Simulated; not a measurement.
# Effective band structure of ZnCu₂SiTe₄

ZnCu₂SiTe₄ (space group I4̄2m, No. 121), a = 5.977 Å and c = 11.893 Å. Its primitive cell is four times as large as that of a simpler lattice with two atoms a cell, if the elements that take turns on its sites are counted as one. Each dot is a state; its area is the share of a small-cell state that it holds at that k. Calculated with the r²SCAN functional (a plane-wave cutoff of 500 eV and 6 × 6 × 6 k-points). Zero is the highest filled state on the path. Labels are those of the small cell's zone, taken as ideal.

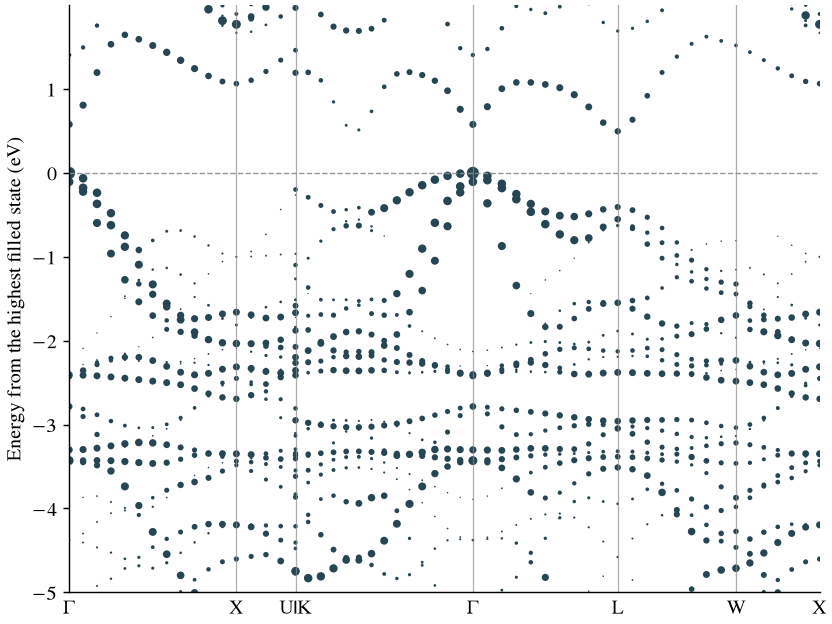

Between −5.0 eV and the highest filled state on the path, 2 % of the weight lies in levels that hold at least 0.8 of a state (levels at one energy counted together), and 70 % in levels under half. Levels that share a state thus hold most of the filled weight in this range. Deeper bands aren't counted, and may be mixed less or more. The gap on this path is 0.50 eV.

Gaps from this functional are too small as a rule. Spin–orbit coupling is left out; with Te it would split and shift some states. The structure is taken as given: this run doesn't tell whether it is the form that the compound takes at room conditions.

Run time: 70 s on 4 threads of Intel Xeon Platinum 8488C (Sapphire Rapids), shared host (SCF, states at listed k-points, bands and DOS, r2SCAN, ZnCu2SiTe4, 8 atoms, k-mesh 6×6×6, cutoff 500 eV, dense mesh 8×8×8).
